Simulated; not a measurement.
## Run report: AlO₂, single-point calculation

- system: AlO₂ (Imma, 12 atoms in the cell)
- method: DFT PBE+D3(BJ), scalar-relativistic, plane waves, PAW, spin-polarised

The structure derives from a Materials Project entry. It belongs to a series of runs on one base structure; here: the crystal above the cut slid by 0.5 of the vector 1 a1 + -1 a2 (4.686 Å). Figures and captions count atoms from 1; the log counts them from 0 in places.

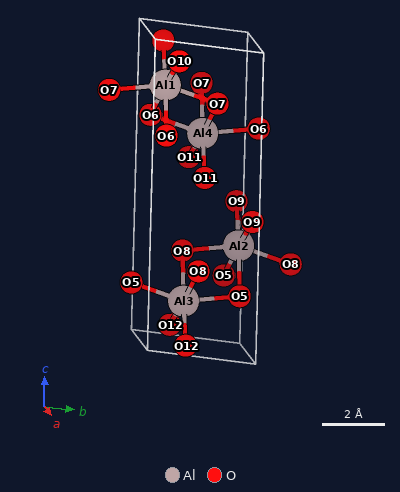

Fig. 1: The structure (ball-and-stick view of the cell of the calculation, seen slightly off an axis; bonded neighbours outside the cell are drawn too; atoms are numbered from 1 in the order of the input).

### The input
```yaml
crystal:
  lattice:
    - [-2.9564282583, 0.0, 0.0]
    - [0.0, 0.0, -3.6353360449]
    - [-1.4782141292, -10.6124137855, 1.8176680224]
  atoms:
    - { symbol: Al, position: [-0.4161863687, 1.1661863687, 0.8323727374] }
    - { symbol: Al, position: [0.3338136313, 0.9161863687, 0.3323727374] }
    - { symbol: Al, position: [-0.0838136313, 0.3338136313, 0.1676272626] }
    - { symbol: Al, position: [0.1661863687, 0.5838136313, 0.6676272626] }
    - { symbol: O, position: [-0.1023944299, 0.8523944298, 0.2047888597] }
    - { symbol: O, position: [0.1476055701, 1.1023944298, 0.7047888597] }
    - { symbol: O, position: [-0.3976055702, 0.6476055702, 0.7952111403] }
    - { symbol: O, position: [0.3523944298, 0.3976055702, 0.2952111403] }
    - { symbol: O, position: [-0.2204682897, 0.9704682897, 0.4409365794], spin: 0.8 }
    - { symbol: O, position: [0.0295317103, 1.2204682897, 0.9409365794], spin: 0.8 }
    - { symbol: O, position: [-0.2795317103, 0.5295317103, 0.5590634206], spin: 0.8 }
    - { symbol: O, position: [0.4704682897, 0.2795317103, 0.0590634206], spin: 0.8 }
basis:
  ecutwfc: 420
kpoints:
  mp_grid: { grid: [16, 13, 5] }
hamiltonian:
  xc: pbe
  dispersion: d3bj
scf:
  occupations: { method: gaussian, width: 0.15 }
output:
  forces: true
  stress: true
  eigenvalues: true
  populations: true
magnetization:
  spin_polarized: true
```

Run on 2 threads of AMD EPYC (Zen 3), 32 GiB of memory available, shared host.

Launched with:
```bash
dft run input.yaml --threads 2 --pin off --max-ram 5120MiB --backend cpu --events-out ev --progress --plain --runs-dir out
```

### Output
```
Warning: crystal.symmetry: narrowed to the stabiliser of the k-point mesh — unitary ops 8 → 2; excluded 6 operations that carry a point of the 16×13×5 mesh (shift [0, 0, 0]) off the mesh (the run samples exactly the mesh kpoints.mp_grid names, as under crystal.symmetry.detect: false, and its converged state has the mesh's symmetry, not the crystal's; ε∞, the Born charges and the force constants of a linear response (`dielectric:` by the response, `phonons.method: dfpt`) are averaged over those of the crystal's operations that the state keeps within a tolerance, where `mesh_tensors`, `unaveraged_element` or `gamma_mean_max_change_ev_ang2` stands beside them; a row that `dielectric.field_direction` solves alone is averaged likewise, with nothing beside; a Γ-centred mesh of equal divisions is mapped onto itself by every operation and keeps the whole group, as does a half-shifted one under kpoints.further_shifts: images)
Engine: dft, x86_64-unknown-linux-gnu
Pseudopotentials: kind: paw
Pseudopotential: Al, paw, valence charge 3, recommended cutoff 420 eV (normal), Al.paw
Pseudopotential: O, paw, valence charge 6, recommended cutoff 420 eV (normal), O.paw
Functional definition: PBE
  parameter kappa = 0.804
  parameter beta = 0.06672455060314922
  exchange = pbe_x(kappa = kappa, mu = beta*pi^2/3)
  correlation = pbe_c(beta = beta)
Crystal: 12 atoms, lattice volume = 114.058 Å³
Basis set: ecut = 420 eV, 2205 PW (Γ), exchange–correlation on 40×50×150 points (8 copies of the dense FFT grid, shifted against one another)
Bands: 44, of which v1, the nominal top of the filled ones, is band 30 counted from 1 (29 counted from 0)
Symmetry: 2 space group operations
k-points: 521 of 1040
Non-local potential: Al, projectors of the file, l = 0: 2, l = 1: 2, l = 2: 1
Non-local potential: O, projectors of the file, l = 0: 2, l = 1: 2, l = 2: 1
PAW form: soft (Blöchl's): semilocal exchange-correlation on the pseudo side does not see the compensation charge
PAW one-centre angular grid: Al, 110 points (default); XC on 64 Gauss nodes
PAW one-centre angular grid: O, 110 points (default); XC on 64 Gauss nodes
Initial density: superposition of atomic densities (chi_scale 0.1, normalization cell, long waves kept (reshape's long-wave potential 0.13 eV rms))
Starting moments: Σ|m| = 3.2 μB on 4 of 12 sites
Initial wavefunctions: pseudopotential atomic-orbital guess
Functional: x = pbe(κ = 0.804, μ = 0.2195149727645171), c = pbe(β = 0.06672455060314922)
SCF iter   1: F=—  HF=-6699.318805 eV  |F-HF|=—  |Δ(HF+E_count)|=         —  Δρ=6.45e-2 (↑6.22e-2 ↓6.45e-2)  dr2=1.74e1  dr2_m=5.92e-1  M=3.705 μB ∫|m|=3.742 μB  β_m=1.00  ethr=3.10e-3  ⟨swp⟩=8.3  Hψ=227808  notcnv=0  defer=56
preconditioner: auto → Kerker (q_TF=auto, 2.451 Å⁻¹)  [metal: Δε(μ)=0.012 eV  Ē_g=17.272 eV  σ=0.150 eV  W_gap=0.04  n_scr=28 (ndim 8)  ℏωp=26.9 eV  f_vac=0.001  D(μ)=5.14/eV (n_scr^D=48)]
spin=Collinear: Kerker preconditioning applied to the charge; magnetization (m = ρ↑ − ρ↓) channel mixes plain (no charge-response kernel on spin).
SCF iter   2: F=—  HF=-6696.585359 eV  |F-HF|=—  |Δ(HF+E_count)|=    2.73e0  Δρ=3.37e-2 (↑3.37e-2 ↓3.34e-2)  dr2=6.14e0  dr2_m=4.38e-2  M=3.831 μB ∫|m|=3.888 μB  β_m=1.00  ethr=3.10e-3  ⟨swp⟩=2.2  Hψ=91874  notcnv=0  defer=6932
spin-set hold released at iteration 2 (site moments show no strong build): the magnetisation degrees of freedom join the quasi-Newton model from the next iteration; the mixer history was kept
SCF iter   3: F=—  HF=-6695.279884 eV  |F-HF|=—  |Δ(HF+E_count)|=    1.31e0  Δρ=1.85e-2 (↑1.65e-2 ↓1.85e-2)  dr2=1.18e0  dr2_m=1.98e-2  M=3.860 μB ∫|m|=3.926 μB  β_m=0.30  ethr=3.10e-3  ⟨swp⟩=2.4  Hψ=89530  notcnv=0  defer=6855
SCF iter   4: F=—  HF=-6695.159642 eV  |F-HF|=—  |Δ(HF+E_count)|=   1.20e-1  Δρ=1.26e-2 (↑1.15e-2 ↓1.26e-2)  dr2=4.99e-1  dr2_m=5.64e-2  M=3.875 μB ∫|m|=3.929 μB  β_m=0.61  ethr=1.97e-3  ⟨swp⟩=2.0  Hψ=50461  notcnv=0  defer=6955
SCF iter   5: F=—  HF=-6695.127215 eV  |F-HF|=—  |Δ(HF+E_count)|=   3.24e-2  Δρ=1.02e-2 (↑5.33e-3 ↓1.02e-2)  dr2=4.88e-1  dr2_m=1.90e-2  M=3.999 μB ∫|m|=4.077 μB  β_m=0.58  ethr=8.32e-4  ⟨swp⟩=2.8  Hψ=73933  notcnv=0  defer=6812
SCF iter   6: F=—  HF=-6695.091795 eV  |F-HF|=—  |Δ(HF+E_count)|=   3.54e-2  Δρ=4.25e-3 (↑3.36e-3 ↓4.25e-3)  dr2=4.96e-2  dr2_m=7.92e-3  M=3.988 μB ∫|m|=4.078 μB  β_m=0.76  ethr=8.13e-4  ⟨swp⟩=1.7  Hψ=52446  notcnv=0  defer=6606
SCF iter   7: F=—  HF=-6695.093414 eV  |F-HF|=—  |Δ(HF+E_count)|=   1.62e-3  Δρ=1.30e-3 (↑1.29e-3 ↓1.30e-3)  dr2=2.26e-2  dr2_m=1.45e-4  M=3.976 μB ∫|m|=4.061 μB  β_m=0.88  ethr=8.27e-5  ⟨swp⟩=1.7  Hψ=56787  notcnv=0  defer=6598
SCF iter   8: F=—  HF=-6695.092014 eV  |F-HF|=—  |Δ(HF+E_count)|=   1.40e-3  Δρ=8.73e-4 (↑8.73e-4 ↓5.92e-4)  dr2=3.78e-3  dr2_m=1.27e-4  M=3.975 μB ∫|m|=4.064 μB  β_m=0.94  ethr=3.77e-5  ⟨swp⟩=2.6  Hψ=68350  notcnv=0  defer=6598
SCF iter   9: F=—  HF=-6695.092426 eV  |F-HF|=—  |Δ(HF+E_count)|=   4.11e-4  Δρ=8.28e-4 (↑2.79e-4 ↓8.28e-4)  dr2=1.94e-3  dr2_m=1.67e-4  M=3.982 μB ∫|m|=4.071 μB  β_m=0.97  ethr=6.31e-6  ⟨swp⟩=2.3  Hψ=63373  notcnv=0  defer=6592
SCF iter  10: F=—  HF=-6695.092536 eV  |F-HF|=—  |Δ(HF+E_count)|=   1.10e-4  Δρ=6.23e-4 (↑1.71e-4 ↓6.23e-4)  dr2=1.66e-3  dr2_m=6.80e-5  M=3.981 μB ∫|m|=4.070 μB  β_m=0.84  ethr=3.24e-6  ⟨swp⟩=1.0  Hψ=39128  notcnv=0  defer=6592
SCF iter  11: F=—  HF=-6695.092490 eV  |F-HF|=—  |Δ(HF+E_count)|=   4.57e-5  Δρ=1.90e-4 (↑5.22e-5 ↓1.90e-4)  dr2=1.82e-4  dr2_m=6.63e-6  M=3.979 μB ∫|m|=4.067 μB  β_m=0.70  ethr=2.77e-6  ⟨swp⟩=1.0  Hψ=39081  notcnv=0  defer=6592
SCF iter  12: F=—  HF=-6695.092488 eV  |F-HF|=—  |Δ(HF+E_count)|=   1.74e-6  Δρ=4.92e-5 (↑1.77e-5 ↓4.92e-5)  dr2=2.15e-5  dr2_m=4.96e-7  M=3.977 μB ∫|m|=4.065 μB  β_m=0.66  ethr=3.04e-7  ⟨swp⟩=1.0  Hψ=39080  notcnv=0  defer=6592
SCF iter  13: F=—  HF=-6695.092459 eV  |F-HF|=—  |Δ(HF+E_count)|=   2.96e-5  Δρ=2.43e-5 (↑8.28e-6 ↓2.43e-5)  dr2=5.42e-6  dr2_m=1.30e-7  M=3.977 μB ∫|m|=4.065 μB  β_m=0.61  ethr=3.59e-8  ⟨swp⟩=1.0  Hψ=43878  notcnv=0  defer=6676
SCF iter  14: F=—  HF=-6695.092459 eV  |F-HF|=—  |Δ(HF+E_count)|=   1.27e-7  Δρ=9.11e-6 (↑5.61e-6 ↓9.11e-6)  dr2=7.89e-7  dr2_m=2.00e-8  M=3.977 μB ∫|m|=4.065 μB  β_m=0.67  ethr=9.04e-9  ⟨swp⟩=1.0  Hψ=39114  notcnv=0  defer=6676
SCF iter  15: F=-6695.092459 eV  HF=-6695.092459 eV  |F-HF|=1.42e-8  |Δ(HF+E_count)|=   2.23e-8  Δρ=2.61e-6 (↑2.54e-6 ↓2.61e-6)  dr2=3.64e-8  dr2_m=2.05e-9  M=3.977 μB ∫|m|=4.065 μB  ethr=1.67e-10  ⟨swp⟩=13.6  Hψ=244061  notcnv=0
SCF 1 converged in 15 iterations: F = -6695.092459 eV  dr2 = 3.64e-8
  greatest PAW one-centre occupation: 0.891 electrons in one spin orbital (limit 2), on the O atom at site 11 (counted from 0), in its partial waves of l = 0
```

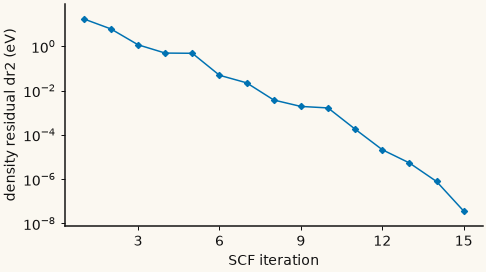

Fig. 2: Convergence of the self-consistent field: density residual dr2 against the SCF iteration. The residual falls at every step.

```
SCF converged after 15 iterations
Magnetization: 3.9771 μB (31.9885 up, 28.0115 down)
Absolute magnetization: 4.0669 μB (∫|ρ↑−ρ↓|, with the PAW one-centre terms)
Spin contamination: 0.0124 ħ² per cell (⟨S²⟩ above its minimum at these occupations)
Per-site moments (μB) at R_I (Å): [(0.0124333997787177, 0.7672331544280233), (-0.0009134779709044116, 0.7672331544280235), (0.01243339977871773, 0.7672331544280233), (-0.0009134779709044554, 0.7672331544280233), (0.1064910831163404, 0.7672331544280233), (0.10937342137908629, 0.7672331544280233), (0.10649108311634048, 0.7672331544280233), (0.1093734213790863, 0.7672331544280235), (0.7453201483315309, 0.7730945182770705), (0.7789477439939586, 0.7730945182770703), (0.7453201483315309, 0.7730945182770707), (0.778947743993959, 0.7730945182770707)]
Free energy (F): -6695.092459 eV
Harris-Foulkes:  -6695.092459 eV  (|F-HF|=1.42e-8)
Internal energy: -6695.053589 eV  (E = F + TS)
E sigma→0 (E₀):  -6695.073024 eV
Entropy (-TS):   -0.038870 eV (-3.239 meV/atom)
Fermi energy:    6.022483 eV
--- Per-component energies (eV) ---
  E_band       = -54.780286
  E_kinetic    = 1517.824161
  E_local      = -2900.329065  (includes V_loc(G=0)·N_el)
  E_nonlocal   = 424.039342
  E_hartree    = 1040.922075
  E_xc         = -754.704578
  E_vxc        = -876.557516  (∫ρ·V_xc dr)
  E_paw        = -3135.040728  (= ΣΔE_a)
  E_vpaw       = -301.621217  (= ΣTr[D̂ρ^β])
  E_aug_tail   = 0.019378  (compensation charges beyond the density's cutoff)
  E_ewald      = -2885.618126
  E_disp       = -2.166049  (pairwise vdW)
  E_smearing   = -0.038870  (= −TS)
  E_closure    = 0.000000  (closes the sum)
  Σ components = -6695.092459   (vs F -6695.092459, Δ=0.00e0)
--- Forces (eV/Å), atoms counted from 1 ---
  atom   1  Al    -0.00000362     0.70987534     0.00001596
  atom   2  Al     0.00000328    -0.27274835    -0.00001927
  atom   3  Al     0.00000362    -0.70987534    -0.00001596
  atom   4  Al    -0.00000328     0.27274835     0.00001927
  atom   5  O     -0.00001355     0.18169618    -0.00002781
  atom   6  O     -0.00000992    -0.35206716     0.00001191
  atom   7  O      0.00001355    -0.18169618     0.00002781
  atom   8  O      0.00000992     0.35206716    -0.00001191
  atom   9  O      0.00000001     0.10998850     0.00008727
  atom  10  O     -0.00000780     2.06151271     0.00004690
  atom  11  O     -0.00000001    -0.10998850    -0.00008727
  atom  12  O      0.00000780    -2.06151271    -0.00004690
  max |Σ_I F_I| component: 6.78e-21 eV/Å
--- Stress (GPa, compression-positive) ---
        7.133586       0.000026      -0.000021
        0.000025       4.920836       0.000138
       -0.000021       0.000138       1.493388
  P = ⅓ Tr σ = 4.5159 GPa (45.159 kbar)
--- Band table (eV; the first three rows and the last of 1042) ---
  k-point 0 ↑: bands = ["-14.3975", "-13.3813", "-13.2594", "-12.0338", "-11.0170", "-10.5631", "-10.5562", "-10.4749", "-0.1102", "-0.1039", "0.2669", "0.7252", "1.2594", "1.6119", "2.2046", "2.4795", "2.5970", "2.9050", "2.9373", "3.5596", "3.5838", "3.6931", "4.0023", "4.0952", "4.1362", "4.4151", "4.6138", "5.3105", "5.4719", "5.5093", "5.5311", "5.5532", "12.1345", "13.8107", "13.8841", "14.6965", "14.7080", "16.5317", "16.7510", "17.7782", "18.2155", "19.0258", "19.1332", "19.6466"]
  k-point 1 ↑: bands = ["-14.3937", "-13.4756", "-13.1389", "-12.0928", "-10.9567", "-10.5812", "-10.5541", "-10.4903", "-0.1522", "-0.0580", "0.2595", "0.7252", "1.1955", "1.7680", "2.1093", "2.6162", "2.6194", "2.8123", "2.8636", "3.4320", "3.6221", "3.7191", "3.8048", "4.2565", "4.3595", "4.3652", "4.6453", "5.2974", "5.3846", "5.5100", "5.5354", "5.5524", "12.2252", "13.3418", "14.3153", "14.6633", "14.7925", "16.1858", "16.9552", "17.8993", "18.2826", "19.0438", "19.0555", "19.5738"]
  k-point 2 ↑: bands = ["-14.3873", "-13.5535", "-13.0098", "-12.1919", "-10.8377", "-10.6418", "-10.5532", "-10.5082", "-0.1784", "-0.0254", "0.2474", "0.7251", "1.1335", "2.0162", "2.0829", "2.4896", "2.6822", "2.7734", "2.7972", "3.3646", "3.6086", "3.6849", "3.7160", "4.2948", "4.3739", "4.6812", "4.7332", "5.1546", "5.2760", "5.5106", "5.5417", "5.5509", "12.4754", "12.8843", "14.5259", "14.6258", "15.1476", "15.6707", "17.1082", "18.0809", "18.4917", "18.7995", "19.1217", "19.4483"]
  k-point 520 ↓: bands = ["-11.4070", "-11.4064", "-11.3147", "-11.3044", "-10.6610", "-10.6606", "-10.0041", "-9.8339", "-0.9618", "-0.9561", "-0.7363", "-0.7253", "0.6136", "0.6441", "2.0561", "2.3016", "2.4728", "2.4858", "3.2771", "3.4225", "4.0100", "4.0548", "4.1695", "4.1870", "4.8755", "4.9100", "5.2614", "5.2896", "6.9788", "6.9815", "7.2926", "7.4477", "16.4710", "16.6135", "16.6293", "16.6463", "17.8959", "17.8979", "18.0795", "18.2276", "19.0643", "19.1238", "19.2949", "19.3671"]
--- Löwdin populations: 12 sites ---
  site symbol       q [e]    m [muB]
     0     Al      1.6875    -0.0129
     1     Al      1.7008    -0.0246
     2     Al      1.6875    -0.0129
     3     Al      1.7008    -0.0246
     4      O      6.7700     0.1252
     5      O      6.7678     0.1260
     6      O      6.7700     0.1252
     7      O      6.7678     0.1260
     8      O      6.4327     0.8720
     9      O      6.4249     0.8995
    10      O      6.4327     0.8720
    11      O      6.4249     0.8995
  spilling = 0.007208 (of n_electrons = 60.000000)
```

### File populations.tsv
```
# site	symbol	l	j	q_up	q_dn
# orbitals = lowdin
# n_electrons = 60.000000
# spilling = 0.007208
0	Al	0_3S	-	0.242026	0.246684
0	Al	1_3P	-	0.595294	0.603501
1	Al	0_3S	-	0.241657	0.250686
1	Al	1_3P	-	0.596471	0.612009
2	Al	0_3S	-	0.242026	0.246684
2	Al	1_3P	-	0.595294	0.603501
3	Al	0_3S	-	0.241657	0.250686
3	Al	1_3P	-	0.596471	0.612009
4	O	0_2S	-	0.819105	0.817192
4	O	1_2P	-	2.628484	2.505199
5	O	0_2S	-	0.818287	0.815969
5	O	1_2P	-	2.628590	2.504946
6	O	0_2S	-	0.819105	0.817192
6	O	1_2P	-	2.628484	2.505199
7	O	0_2S	-	0.818287	0.815969
7	O	1_2P	-	2.628590	2.504946
8	O	0_2S	-	0.879504	0.852110
8	O	1_2P	-	2.772870	1.928219
9	O	0_2S	-	0.885244	0.848989
9	O	1_2P	-	2.776955	1.913759
10	O	0_2S	-	0.879504	0.852110
10	O	1_2P	-	2.772870	1.928219
11	O	0_2S	-	0.885244	0.848989
11	O	1_2P	-	2.776955	1.913759
```

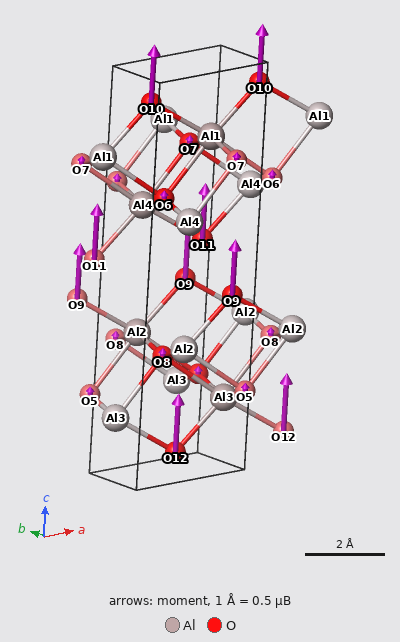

Fig. 3: Magnetic moments of the sites as pink arrows (ball-and-stick view of the cell of the calculation, seen slightly off an axis; neighbours outside the cell are drawn fainter; atoms are numbered from 1 in the order of the input); small moments hardly show. The run is collinear, so the axis drawn is arbitrary. Site moments: O10, O12 (0.78 μB); O9, O11 (0.75 μB); O5, O6, O7, O8 (0.11 μB). They are counted near the atoms and needn't add up to the moment of the cell.

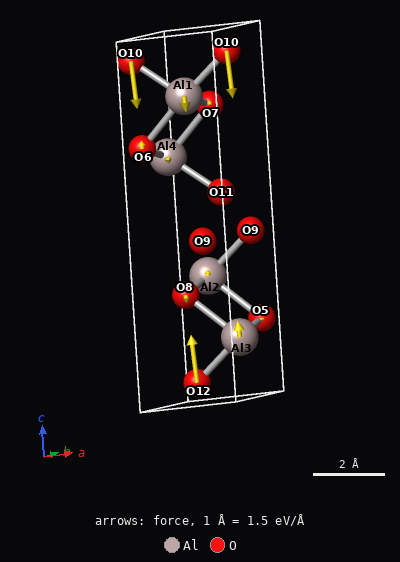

Fig. 4: Forces on the atoms as yellow arrows (ball-and-stick view of the cell of the calculation, seen at an oblique angle; atoms are numbered from 1 in the order of the input); the smallest are left out. The largest act on O10, O12 (2.06 eV/Å); Al1, Al3 (0.71 eV/Å). The geometry is not a stationary point of this energy.

### Summary

- outcome: converged
- space group (tolerance 0.01 Å): Imma (74)
- electrons treated: 60
- free energy: −6695.0925 eV
- Fermi energy: 6.022 eV
- gap on the k-point mesh: none (metallic)
- net moment of the cell: 3.98 μB
- integrated absolute moment: 4.07 μB
- pressure: 4.52 GPa
- largest force (length of the vector): 2.062 eV/Å
- wall time: 4.3 min (CPU time 8.3 min)
- peak memory: 2.9 GiB

### Notes

The program warns: the k-point mesh lowers the symmetry that the run can use.
